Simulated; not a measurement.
## Electronic structure of TbNi$_{2}$B$_{2}$C in real space

The calculation's input:

```
crystal:
  lattice:
    - [-1.773785, 1.773785, 5.2242]
    - [1.773785, -1.773785, 5.2242]
    - [1.773785, 1.773785, -5.2242]
  atoms:
    - { symbol: Tb, position: [0.5, 0.5, 0.0], spin: 6.0 }
    - { symbol: Ni, position: [0.25, 0.75, 0.5], spin: 1.0 }
    - { symbol: Ni, position: [0.75, 0.25, 0.5], spin: 1.0 }
    - { symbol: C, position: [0.0, 0.0, 0.0] }
    - { symbol: B, position: [0.8575, 0.8575, 0.0] }
    - { symbol: B, position: [0.1425, 0.1425, 0.0] }
hamiltonian:
  xc: pbe
  pseudopotentials: { kind: paw }
magnetization:
  spin_polarized: true
kpoints:
  mp_grid: { grid: [11, 11, 11] }
scf:
  occupations: { method: fermi_dirac, width: 0.05 }
output:
  forces: true
  stress: true
  eigenvalues: true
  write_density: true
  write_potential: true
  elf: true
  volumetric_format: npy
```

Launched as:

```sh
dft run input.yaml --threads 2 --pin off --max-ram 5120MiB --backend cpu --events-out ev --progress --plain --runs-dir out
```

Below, planes, directions and counts refer to the conventional cell (a = 3.55 Å, b = 3.55 Å, c = 10.45 Å, α = 90.00°, β = 90.00°, γ = 90.00°).

Space group I4/mmm; the SCF solution may not be the lowest one; no Hubbard U on the f states and no spin–orbit coupling; spin-polarised.

Method: Kohn-Sham DFT of a periodic cell, PBE, built-in PAW.

Core electrons are frozen (PAW), and the valence fields are smoothed inside the atomic spheres.

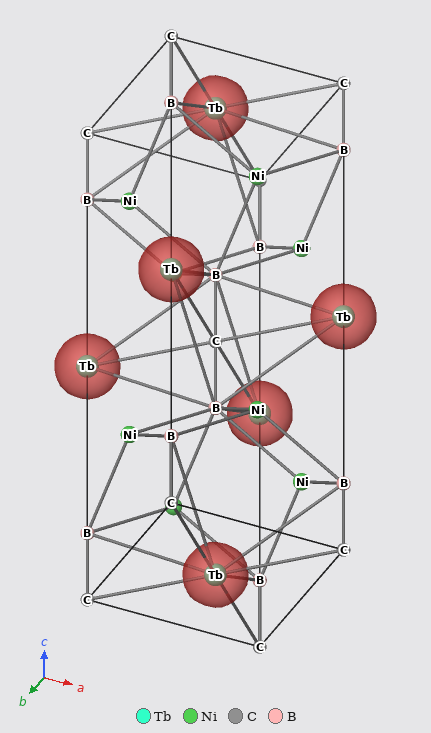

Figure 1. Isosurfaces of the spin density at +1.5 (red) and −1.5 e/Å³ (blue), seen at an oblique angle. Sticks mark near contacts.

Describe the spin distribution.

Answer. The spin density sits on Tb: +5.8 μB (×2) in one cell of 12 atoms: parallel moments, as they must be, since the calculation's own cell holds one magnetic site. The cell of the calculation (6 atoms) carries 5.9 μB of net spin moment. Only one sign reaches the isovalue.

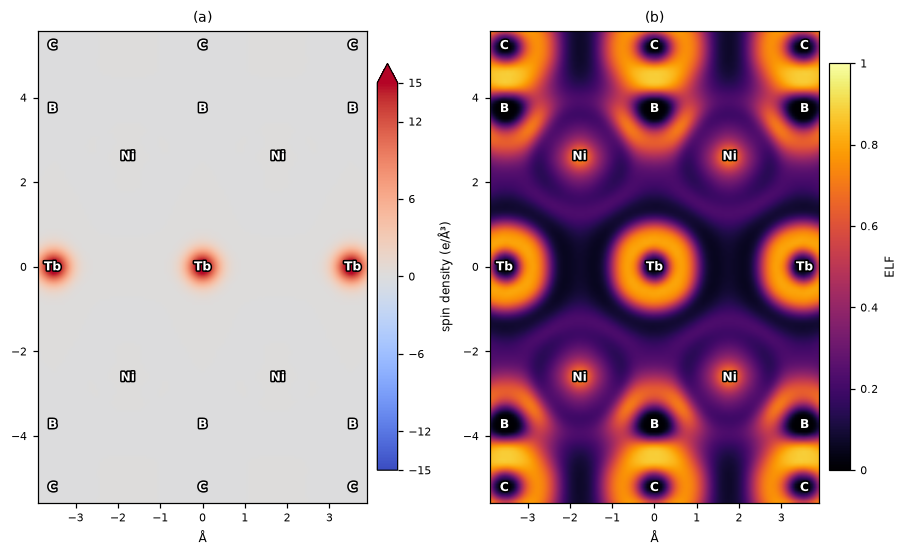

Figure 2. (a) magnetisation density (up minus down); (b) electron localisation function on the (100) plane of the conventional cell.

Interpret the plot.

Answer.
- The plane passes through Tb, Ni, C and B nuclei.
- B–C (1.49 Å): the ELF peaks at about 0.90 between the atoms.
- Ni–B (2.10 Å): the ELF peaks at about 0.70 in the valence shell of B, 0.7 Å from its nucleus, and is about 0.35 at the midpoint.
- The features right at Tb and Ni lie inside the PAW spheres, where the map follows smoothed inner orbitals and isn't to be read closely.

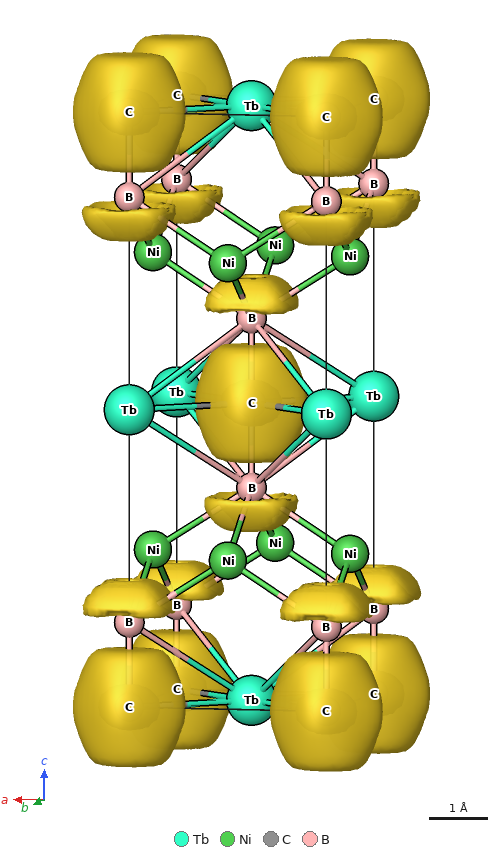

Figure 3. Isosurface of the electron localisation function at 0.65 (yellow), seen at an oblique angle. Core shells and regions of very low density are left out. Sticks mark near contacts.

Where are the electrons localised?

Answer. At this value the surface marks out two regions on C in which the atom's valence shell and bonds are merged and four regions wrapped around B (the valence shell of each), counted in one cell of 12 atoms. Regions shared between cells count once.

Run time: the PBE single point behind this (6 atoms in its input) needed 2.7 min of wall time on 2 threads of Arm Neoverse V1, with a peak memory of 0.72 GiB. The host was shared with other jobs. The program was a development build.
